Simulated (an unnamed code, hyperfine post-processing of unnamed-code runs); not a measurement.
# 23Na NMR of paramagnetic NaMnCl3

How far does Mn shift the 23Na and 35Cl resonances of NaMnCl3 at 330 K?

Method: DFT, PBEsol+U, plane-wave PAW, default files (PAW set soft_2), collinear spin, scalar-relativistic, in the unnamed code.

## Step 1: Set-up

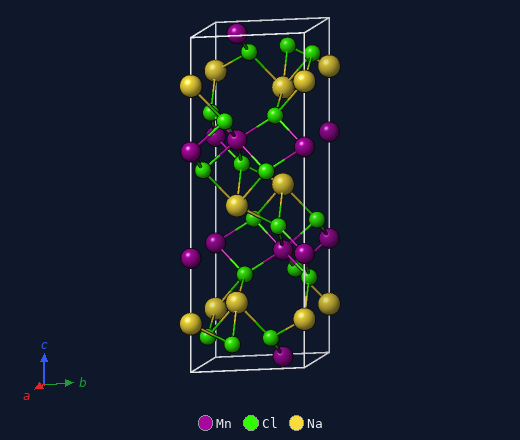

The starting structure, seen slightly off an axis (manganese purple, chlorine green, sodium yellow). This picture shows the conventional cell, with its axes. Bonds to atoms that aren't drawn are left out. Some periodic images of atoms are drawn too.

The cell is an entry of the Crystallography Open Database; it need not be the form that is stable at ambient conditions. The atoms were relaxed beforehand at this level of theory at fixed cell, with all moments parallel.

## Step 2: The ferromagnetic state

With all Mn moments parallel, the spin density at each nucleus is that of the fully magnetised paramagnet. A Hubbard U holds the open shell closer to the ion than the plain functional does, which changes how much spin reaches the ligands.

Input file input.yaml:

```yaml
crystal:
  lattice:
    - [3.2955, 1.9026578121, 6.209]
    - [-3.2955, 1.9026578121, 6.209]
    - [0.0, -3.8053156242, 6.209]
  atoms:
    - { symbol: Mn, position: [0.6590072782, 0.6590072782, 0.6590072782], spin: 5.0 }
    - { symbol: Mn, position: [0.3409927218, 0.3409927218, 0.3409927218], spin: 5.0 }
    - { symbol: Cl, position: [0.2845916022, 0.9346579115, 0.5480059599] }
    - { symbol: Cl, position: [0.9346579115, 0.5480059599, 0.2845916022] }
    - { symbol: Cl, position: [0.5480059599, 0.2845916022, 0.9346579115] }
    - { symbol: Cl, position: [0.7154083978, 0.0653420885, 0.4519940401] }
    - { symbol: Cl, position: [0.0653420885, 0.4519940401, 0.7154083978] }
    - { symbol: Cl, position: [0.4519940401, 0.7154083978, 0.0653420885] }
    - { symbol: Na, position: [0.8551908649, 0.8551908649, 0.8551908649] }
    - { symbol: Na, position: [0.1448091351, 0.1448091351, 0.1448091351] }
magnetization:
  spin_polarized: true
kpoints:
  mp_grid: { grid: [5, 5, 5] }
scf:
  lower_state_search: "off"
  occupations: { method: fermi_dirac, width: 0.02 }
hamiltonian:
  xc: pbesol
  hubbard: [{ species: Mn, l: d, u_eff: 3.9 }]
output:
  efg:
    contact_densities: true
    quadrupole_moments_barn: { Mn: 0.33, Cl: -0.08112, Na: 0.104 }
  forces: false
  write_density: true
  write_potential: true
  elf: true
  volumetric_format: npy
```

The run is started by

```sh
$ dft run input.yaml --threads 4 --pin off --max-ram 8192MiB --backend cpu --events-out ev --progress --plain --runs-dir out
```

Numbers of over 12 decimals in the logs are rounded to 6 here.

The program printed:

```text
[a pick of lines, long numbers rounded; other set-up, energy and force rows are left out]
Functional definition: PBEsol
Crystal: 10 atoms, lattice volume = 233.590 Å³
Basis set: ecut = 420 eV, 4497 PW (Γ)
Symmetry: 6 space group operations
Magnetic group: BNS 148.17 (UNI 1247), of the structure as read, at distance tolerance 6.2e-5 Å
k-points: 23 of 125
Functional: x = pbesol(κ = 0.804, μ = 0.123457), c = pbesol(β = 0.046)
SCF iter   1: F=—  HF=-17076.360504 eV  |F-HF|=—  |Δ(HF+E_count)|=         —  Δρ=1.19e-1 (↑5.81e-2 ↓1.19e-1)  dr2=8.56e1  dr2_m=2.37e0  M=9.445 μB ∫|m|=9.445 μB  β_m=0.30  ethr=3.10e-3  ⟨swp⟩=7.8  Hψ=11297  notcnv=0  defer=2
preconditioner: auto → Kerker (q_TF=auto, 2.327 Å⁻¹)  [metal: Δε(μ)=0.005 eV  Ē_g=10.245 eV  σ=0.020 eV  W_gap=0.06  n_scr=58 (ndim 8)  ℏωp=18.5 eV  f_vac=0.037  D(μ)=15.17/eV (n_scr^D=156)]
SCF iter   2: F=—  HF=-17067.188263 eV  |F-HF|=—  |Δ(HF+E_count)|=    9.17e0  Δρ=1.65e-2 (↑1.65e-2 ↓1.52e-2)  dr2=2.66e0  dr2_m=1.48e-2  M=10.000 μB ∫|m|=10.001 μB  β_m=0.30  ethr=3.10e-3  ⟨swp⟩=3.8  Hψ=6684  notcnv=0  defer=318
preconditioner: auto → Resta (q_TF=auto, 2.327 Å⁻¹)  ε∞=3.9  [insulator: Δε(μ)=3.466 eV  Ē_g=10.911 eV  σ=0.020 eV  W_gap=1.00  n_scr=58 (ndim 8)  ℏωp=18.5 eV  f_vac=0.033  D(μ)=0.00/eV (n_scr^D=0)  ε∞_Penn≈3.9]
SCF iter   3: F=—  HF=-17066.497908 eV  |F-HF|=—  |Δ(HF+E_count)|=   6.90e-1  Δρ=1.10e-2 (↑1.10e-2 ↓9.74e-3)  dr2=1.31e0  dr2_m=1.15e-2  M=10.000 μB ∫|m|=10.001 μB  β_m=0.30  ethr=2.96e-3  ⟨swp⟩=2.0  Hψ=3008  notcnv=0  defer=318
SCF iter   4: F=—  HF=-17066.241377 eV  |F-HF|=—  |Δ(HF+E_count)|=   2.57e-1  Δρ=7.70e-3 (↑7.70e-3 ↓6.97e-3)  dr2=6.78e-1  dr2_m=6.93e-3  M=10.000 μB ∫|m|=10.002 μB  β_m=0.65  ethr=1.46e-3  ⟨swp⟩=2.3  Hψ=3121  notcnv=0  defer=318
SCF iter   5: F=—  HF=-17066.060283 eV  |F-HF|=—  |Δ(HF+E_count)|=   1.81e-1  Δρ=1.44e-3 (↑1.41e-3 ↓1.44e-3)  dr2=3.78e-2  dr2_m=4.02e-4  M=10.000 μB ∫|m|=10.008 μB  β_m=0.78  ethr=7.54e-4  ⟨swp⟩=3.1  Hψ=4839  notcnv=0  defer=321
SCF iter   6: F=—  HF=-17066.058579 eV  |F-HF|=—  |Δ(HF+E_count)|=   1.70e-3  Δρ=1.78e-3 (↑1.78e-3 ↓8.05e-4)  dr2=1.28e-2  dr2_m=6.76e-4  M=10.000 μB ∫|m|=10.010 μB  β_m=0.71  ethr=4.20e-5  ⟨swp⟩=3.2  Hψ=5349  notcnv=0  defer=323
SCF iter   7: F=—  HF=-17066.056077 eV  |F-HF|=—  |Δ(HF+E_count)|=   2.50e-3  Δρ=4.07e-4 (↑4.07e-4 ↓2.73e-4)  dr2=1.04e-3  dr2_m=3.24e-5  M=10.000 μB ∫|m|=10.010 μB  β_m=0.79  ethr=1.43e-5  ⟨swp⟩=3.0  Hψ=5200  notcnv=0  defer=318
SCF iter   8: F=—  HF=-17066.057171 eV  |F-HF|=—  |Δ(HF+E_count)|=   1.09e-3  Δρ=1.53e-4 (↑1.53e-4 ↓1.21e-4)  dr2=2.27e-4  dr2_m=2.49e-6  M=10.000 μB ∫|m|=10.010 μB  β_m=0.89  ethr=1.15e-6  ⟨swp⟩=2.0  Hψ=3878  notcnv=0  defer=318
SCF iter   9: F=—  HF=-17066.057430 eV  |F-HF|=—  |Δ(HF+E_count)|=   2.58e-4  Δρ=4.38e-5 (↑4.38e-5 ↓2.05e-5)  dr2=9.37e-6  dr2_m=8.29e-7  M=10.000 μB ∫|m|=10.010 μB  β_m=0.95  ethr=2.52e-7  ⟨swp⟩=2.0  Hψ=3855  notcnv=0  defer=318
SCF iter  10: F=—  HF=-17066.057316 eV  |F-HF|=—  |Δ(HF+E_count)|=   1.13e-4  Δρ=9.23e-6 (↑8.29e-6 ↓9.23e-6)  dr2=9.18e-7  dr2_m=1.90e-9  M=10.000 μB ∫|m|=10.010 μB  β_m=0.96  ethr=1.04e-8  ⟨swp⟩=2.0  Hψ=4284  notcnv=0  defer=318
SCF iter  11: F=—  HF=-17066.057318 eV  |F-HF|=—  |Δ(HF+E_count)|=   1.81e-6  Δρ=4.74e-6 (↑4.74e-6 ↓2.49e-6)  dr2=1.05e-7  dr2_m=7.26e-9  M=10.000 μB ∫|m|=10.010 μB  β_m=0.98  ethr=1.02e-9  ⟨swp⟩=2.0  Hψ=4428  notcnv=0  defer=318
SCF iter  12: F=-17066.057319 eV  HF=-17066.057318 eV  |F-HF|=6.90e-9  |Δ(HF+E_count)|=   1.91e-7  Δρ=1.09e-6 (↑1.09e-6 ↓9.98e-7)  dr2=9.79e-9  dr2_m=3.14e-11  M=10.000 μB ∫|m|=10.010 μB  ethr=1.11e-10  ⟨swp⟩=11.9  Hψ=11418  notcnv=0
SCF 1 converged in 12 iterations: F = -17066.057319 eV  dr2 = 9.79e-9
SCF converged after 12 iterations
Magnetization: 10.0000 μB (50.0000 up, 40.0000 down)
Absolute magnetization: 10.0096 μB (∫|ρ↑−ρ↓|, with the PAW one-centre terms)
Per-site moments (μB) at R_I (Å): [(4.466572, 1.038710), (4.466572, 1.038710), (0.039573, 1.038710), (0.039573, 1.038710), (0.039573, 1.038710), (0.039573, 1.038710), (0.039573, 1.038710), (0.039573, 1.038710), (0.00390121, 1.127066), (0.00390121, 1.127066)]
Free energy (F): -17066.057319 eV
Fermi energy:    4.855869 eV
--- PAW observables at the nuclei: V_zz in 10²¹ V/m², potentials from the cell's mean, atoms counted from 1 ---
  atom   1  Mn V_zz =    +0.237181   η = 0.0000   by run symmetry: allowed   C_q = +1.8926 MHz
            electrostatic potential = -3022.648053 V   contact ρ = 87575.472367 e/Å³   contact ρ_s (e/Å³): all electrons -3.851705, valence +6.008835
  atom   2  Mn V_zz =    +0.237181   η = 0.0000   by run symmetry: allowed   C_q = +1.8926 MHz
            electrostatic potential = -3022.648053 V   contact ρ = 87575.472367 e/Å³   contact ρ_s (e/Å³): all electrons -3.851705, valence +6.008835
  atom   3  Cl V_zz =    -6.386345   η = 0.4117   by run symmetry: allowed   C_q = +12.5266 MHz
            electrostatic potential = -1773.262237 V   contact ρ = 24016.716599 e/Å³   contact ρ_s (e/Å³): all electrons +0.740606, valence +0.752281
  atom   4  Cl V_zz =    -6.386345   η = 0.4117   by run symmetry: allowed   C_q = +12.5266 MHz
            electrostatic potential = -1773.262237 V   contact ρ = 24016.716599 e/Å³   contact ρ_s (e/Å³): all electrons +0.740607, valence +0.752281
  atom   5  Cl V_zz =    -6.386345   η = 0.4117   by run symmetry: allowed   C_q = +12.5266 MHz
            electrostatic potential = -1773.262237 V   contact ρ = 24016.716599 e/Å³   contact ρ_s (e/Å³): all electrons +0.740606, valence +0.752281
  atom   6  Cl V_zz =    -6.386345   η = 0.4117   by run symmetry: allowed   C_q = +12.5266 MHz
            electrostatic potential = -1773.262237 V   contact ρ = 24016.716599 e/Å³   contact ρ_s (e/Å³): all electrons +0.740606, valence +0.752281
  atom   7  Cl V_zz =    -6.386345   η = 0.4117   by run symmetry: allowed   C_q = +12.5266 MHz
            electrostatic potential = -1773.262237 V   contact ρ = 24016.716599 e/Å³   contact ρ_s (e/Å³): all electrons +0.740607, valence +0.752281
  atom   8  Cl V_zz =    -6.386345   η = 0.4117   by run symmetry: allowed   C_q = +12.5266 MHz
            electrostatic potential = -1773.262237 V   contact ρ = 24016.716599 e/Å³   contact ρ_s (e/Å³): all electrons +0.740606, valence +0.752281
  atom   9  Na V_zz =    +0.032809   η = 0.0000   by run symmetry: allowed   C_q = +0.0825 MHz
            electrostatic potential = -975.984178 V   contact ρ = 5875.885910 e/Å³   contact ρ_s (e/Å³): all electrons +0.060915, valence +0.059363
  atom  10  Na V_zz =    +0.032809   η = 0.0000   by run symmetry: allowed   C_q = +0.0825 MHz
            electrostatic potential = -975.984178 V   contact ρ = 5875.885910 e/Å³   contact ρ_s (e/Å³): all electrons +0.060915, valence +0.059363
--- Band table (eV; the first three rows and the last of 46) ---
  k-point 0 ↑: bands = ["-77.3534", "-77.3532", "-46.6830", "-46.6825", "-46.2233", "-46.2229", "-46.2207", "-46.2207", "-46.2188", "-46.2188", "-18.7783", "-18.7783", "-18.7717", "-18.7676", "-18.7676", "-18.7673", "-11.3121", "-10.7041", "-10.6817", "-10.6817", "-10.6074", "-10.6074", "-1.6645", "-1.4803", "-1.4803", "-1.4573", "-1.2752", "-1.2752", "-1.2095", "-1.2095", "-0.9035", "-0.9035", "-0.3510", "-0.2949", "-0.0731", "0.3139", "0.3139", "0.7773", "0.7773", "1.1212", "1.2426", "1.7704", "1.7704", "1.9149", "1.9216", "1.9216", "2.5200", "2.5200", "2.7970", "2.7970", "6.8087", "8.8395", "9.1146", "10.3825", "10.3825", "10.5712", "10.7374", "10.7374", "11.5575", "11.5774"]
  k-point 1 ↑: bands = ["-77.3534", "-77.3533", "-46.6830", "-46.6825", "-46.2232", "-46.2229", "-46.2208", "-46.2206", "-46.2190", "-46.2188", "-18.7788", "-18.7779", "-18.7711", "-18.7693", "-18.7673", "-18.7665", "-11.2558", "-10.7493", "-10.6903", "-10.6782", "-10.6200", "-10.6129", "-1.6095", "-1.5824", "-1.5075", "-1.4532", "-1.3065", "-1.2541", "-1.1724", "-1.1270", "-0.9085", "-0.8231", "-0.3389", "-0.2919", "-0.0766", "0.2272", "0.4369", "0.7160", "0.9399", "1.2034", "1.3396", "1.6102", "1.6948", "1.7381", "1.8994", "1.9169", "2.4434", "2.4844", "2.7382", "2.7865", "7.3013", "8.7121", "9.5177", "9.9217", "10.1089", "10.3051", "11.0060", "11.2367", "11.4012", "11.6335"]
  k-point 2 ↑: bands = ["-77.3534", "-77.3533", "-46.6829", "-46.6826", "-46.2232", "-46.2230", "-46.2208", "-46.2203", "-46.2193", "-46.2187", "-18.7796", "-18.7770", "-18.7712", "-18.7699", "-18.7671", "-18.7662", "-11.1160", "-10.8849", "-10.6953", "-10.6606", "-10.6395", "-10.6300", "-1.6184", "-1.5854", "-1.5323", "-1.4531", "-1.3804", "-1.2759", "-1.1052", "-0.8908", "-0.8258", "-0.7004", "-0.4768", "-0.3100", "-0.2084", "0.3607", "0.5114", "0.7402", "1.0045", "1.2114", "1.3491", "1.4935", "1.5582", "1.6389", "1.8777", "1.9280", "2.3884", "2.4413", "2.6485", "2.7445", "8.2488", "8.5123", "9.4801", "9.4963", "10.1441", "10.4838", "11.0262", "11.1430", "11.2483", "11.6290"]
  k-point 22 ↓: bands = ["-72.3879", "-72.3878", "-46.6812", "-46.6807", "-41.3394", "-41.3388", "-41.3381", "-41.3378", "-41.3355", "-41.3352", "-18.7764", "-18.7755", "-18.7693", "-18.7671", "-18.7649", "-18.7643", "-11.0524", "-10.7547", "-10.6468", "-10.6088", "-10.4583", "-10.4506", "-0.8556", "-0.2852", "-0.1590", "-0.0298", "0.0939", "0.2776", "0.5311", "0.6686", "0.8472", "0.9437", "1.1811", "1.2731", "1.3392", "1.5169", "1.5993", "1.7443", "1.7643", "1.7999", "7.4199", "7.4618", "7.5510", "7.6313", "7.6457", "7.6803", "7.8688", "7.9447", "7.9912", "8.0309", "9.2499", "9.4956", "9.9007", "10.5190", "10.7901", "11.0594", "11.4333", "11.6761", "11.8526", "12.0157"]
Occupation matrices written to <dir>
```

Run time: 16 s. Hardware: 4 threads of Arm Neoverse V1, shared host; peak memory 1.1 GiB; 60 s of CPU time.

The cell holds 10.00 μB on 2 Mn, so S = 2.50. The contact field is B = (2μ₀/3) μB ρ_s, 7.769 T for 1 e/Å³, and A_iso = γB/(2πS) sums over all ions. The valence part leaves out the polarisation of the shells that the files keep in the core (H has none; for Li and Na most or all inner electrons count as valence):

| site | atom | atoms in cell | links to Mn | field (T) | valence part (T) | A_iso (MHz) |
| --- | --- | --- | --- | --- | --- | --- |
| Na | 9 | 2 | 10 Mn through links of 84° (3), 122 to 127° (6) and 140° (3) | 0.473 | 0.461 | 2.13 |
| Cl | 3 | 6 | bonded to 2 Mn at 2.52 to 2.58 Å | 5.75 | 5.84 | 9.61 |

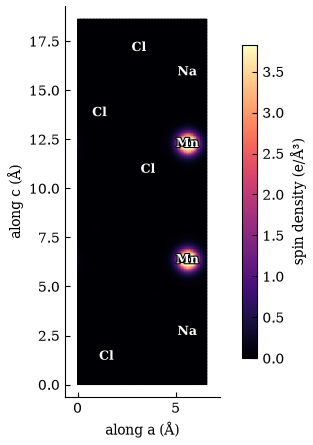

Spin density in the ac plane of the conventional cell at fractional y = 0.012, with atoms of Mn and Cl and Na within 0.2 Å of it. The map starts off the cell's origin, so that atoms lie inside it.

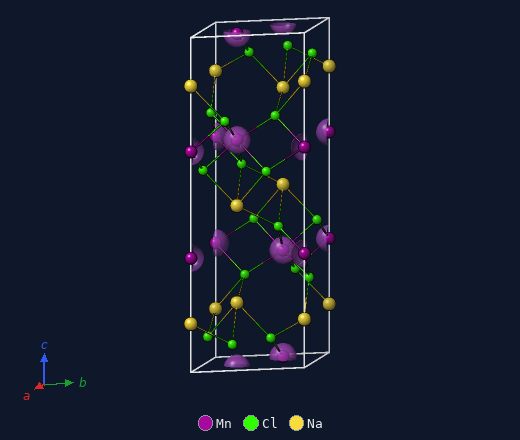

Surface of spin density = 0.58 e/Å³, which holds about 70 % of the integral of its size. Bonds to atoms that aren't drawn are left out.

## Step 3: Reversing single moments

Above the ordering point the moments are not free: their couplings set the Weiss constant, which scales every shift. Reversing one ion measures these couplings, and shows at once how much of each shift that ion sends.

input.yaml, as its differences from that of step 2:

```diff
@@ -6,4 +6,4 @@
   atoms:
-    - { symbol: Mn, position: [0.6590072782, 0.6590072782, 0.6590072782], spin: 5.0 }
-    - { symbol: Mn, position: [0.3409927218, 0.3409927218, 0.3409927218], spin: 5.0 }
+    - { symbol: Mn, position: [0.6590072782, 0.6590072782, 0.6590072782], spin: -4.5 }
+    - { symbol: Mn, position: [0.3409927218, 0.3409927218, 0.3409927218], spin: 4.5 }
     - { symbol: Cl, position: [0.2845916022, 0.9346579115, 0.5480059599] }
@@ -31,5 +31 @@
   forces: false
-  write_density: true
-  write_potential: true
-  elf: true
-  volumetric_format: npy
```

The program printed:

```text
[a pick of lines, long numbers rounded; other set-up, energy and force rows are left out]
[...]
atom   1  Mn V_zz =    +0.244794   η = 0.0000   by run symmetry: allowed   C_q = +1.9533 MHz
[...]
atom   2  Mn V_zz =    +0.244795   η = 0.0000   by run symmetry: allowed   C_q = +1.9533 MHz
[...]
atom   3  Cl V_zz =    -6.375130   η = 0.4137   by run symmetry: allowed   C_q = +12.5046 MHz
[...]
atom   4  Cl V_zz =    -6.375130   η = 0.4137   by run symmetry: allowed   C_q = +12.5046 MHz
[...]
atom   5  Cl V_zz =    -6.375130   η = 0.4137   by run symmetry: allowed   C_q = +12.5046 MHz
[...]
atom   6  Cl V_zz =    -6.375130   η = 0.4137   by run symmetry: allowed   C_q = +12.5046 MHz
[...]
atom   7  Cl V_zz =    -6.375130   η = 0.4137   by run symmetry: allowed   C_q = +12.5046 MHz
[...]
atom   8  Cl V_zz =    -6.375130   η = 0.4137   by run symmetry: allowed   C_q = +12.5046 MHz
[...]
atom   9  Na V_zz =    +0.033003   η = 0.0000   by run symmetry: allowed   C_q = +0.0830 MHz
[...]
atom  10  Na V_zz =    +0.033003   η = 0.0000   by run symmetry: allowed   C_q = +0.0830 MHz
[...]
Occupation matrices written to <dir>
```

Elapsed: 20 s, on 4 threads; peak memory 1 GiB.

The parallel state has -17066.0573 eV at zero smearing. Each flip reverses one ion with all its periodic images. It gives an energy and, by half the change of the contact field, the share of that set of ions in each shift at 330 K (ppm; atoms of one site can get unlike shares):

| atom reversed | energy (eV) | change (meV) | Na | Cl |
| --- | --- | --- | --- | --- |
| Mn1 | -17066.0529 | 4.5 | 696 / 1550 | 13400 / 13900 |

In mean-field theory Θ = ΔE (S + 1) / (6 S k_B): Θ = 12 K. Couplings between an ion and its own images are missing, but in this cell they lie beyond the nearest magnetic neighbours. Θ = 0 is used for the shifts.

## Step 4: The ladder of functionals

Spin transfer to the ligands hangs on how far the functional delocalises the open shell, so other levels show how much the fields depend on it.

Contact fields (T) with all moments parallel; times on 4 threads of Arm Neoverse V1, shared host. HSE06 ran on a 3×3×3 mesh, against 5×5×5 for the first row. Each level takes the cutoff that its files ask for.

| level | moment (μB) | time | Na | Cl |
| --- | --- | --- | --- | --- |
| PBEsol +U Mn 3.9 eV | 10.00 | 16 s | 0.473 | 5.75 |
| r2SCAN +U Mn 1 eV | 10.00 | 33 s | 0.495 | 7.60 |
| PBEsol +U Mn 3 eV | 10.00 | 14 s | 0.513 | 6.05 |
| HSE06 | 10.00 | 63 s | 0.412 | 6.51 |

## Step 5: From fields to shifts

The shift is δ = B · g μB (S + 1) / (3 k_B (T − Θ)) with g = 2; at 330 K and Θ = 0 K one tesla gives 4749 ppm. The anisotropy is a sum over point dipoles on the Mn ions, scaled alike; on atoms bound to Mn, spin in their own p shell adds an anisotropy that this leaves out.

| site | nucleus | δ_iso (ppm) | with the calculated Θ | reduced anisotropy (ppm) | asymmetry |
| --- | --- | --- | --- | --- | --- |
| Na | 23Na | 2250 | 2330 | 910 | 0.00 |
| Cl | 35Cl | 27300 | 28400 | -2560 | 0.48 |

The reduced anisotropy is δ_zz − δ_iso, with zz the principal value farthest from δ_iso. The Weiss constant adds its own doubt: exchange couplings from semilocal functionals with a U can miss even their sign, and a Θ lower by 100 K would lower every shift by 23 %.

23Na MAS at 11.7 T (131.8 MHz), 30 kHz, 330 K; contact and dipolar shift alone, no orbital or quadrupolar part; lines under 1.5 % of the strongest are left out. NMR lines, with heights relative to the strongest:

| position (ppm) | label | intensity |
| --- | --- | --- |
| 1565.2 | Na -3 | 6.5 |
| 1792.7 | Na -2 | 45 |
| 2020.3 | Na -1 | 100 |
| 2247.8 | Na centre | 47 |
| 2475.3 | Na +1 | 19 |
| 2702.9 | Na +2 | 46 |
| 2930.4 | Na +3 | 19 |
| 3158.0 | Na +4 | 8.4 |
| 3385.5 | Na +5 | 2.0 |

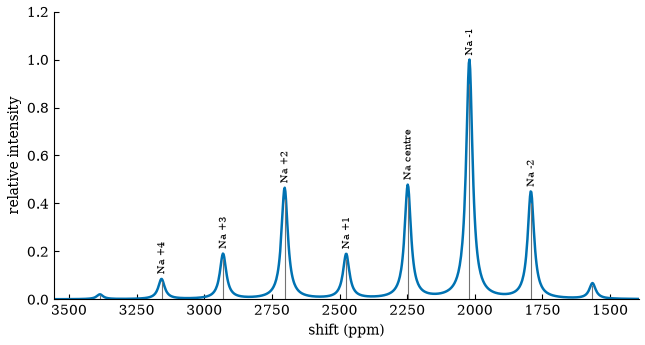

The NMR spectrum, broadened with Lorentzians of width 28 ppm; bars mark the lines.

## Step 6: Results

```
spin of Mn                                   : 2.50
Weiss constant, mean field (rough, not used) : 12 K
23Na contact shift at 330 K, Θ = 0 K         : 2250 ppm
35Cl contact shift at 330 K, Θ = 0 K         : 27300 ppm
```

At 330 K the Mn moments shift 23Na on Na by 2250 ppm and 35Cl on Cl by 27300 ppm, scaled with a pure Curie law. No measured Weiss constant is at hand, and the one from single flips is too rough to scale with, so the shifts are given for a pure Curie law; each 30 K of Θ would move them by about 9 %. The calculated Θ of 12 K would multiply them by 1.04. Over the levels shown that keep the moment, the field at Na runs from 0.412 T (HSE06) to 0.513 T (PBEsol +U Mn 3 eV). 2 further runs of this session (trial settings, or flips that did not finish) are not shown. All this holds only well above the ordering temperature and the strongest exchange, neither of which is computed. The orbital (chemical) shift and the pseudocontact shift from g anisotropy are not included. For anions bound to the magnetic ion the point-dipole anisotropy lacks the spin in their own p orbitals, and their lines are broad and relax fast. The dipole sum is for a spherical crystallite; bulk susceptibility, which broadens real lines, and quadrupolar couplings are left out.

[Logs are printed without paths, hosts, clocks, repeated set-up lines and the standing remarks that a program may print on its own settings, such as how far it seeks lower states.]

[Hosts, paths, dates, database ids (printed as entryN), source tags and the programs' standing remarks are cut or masked in the printed files.]
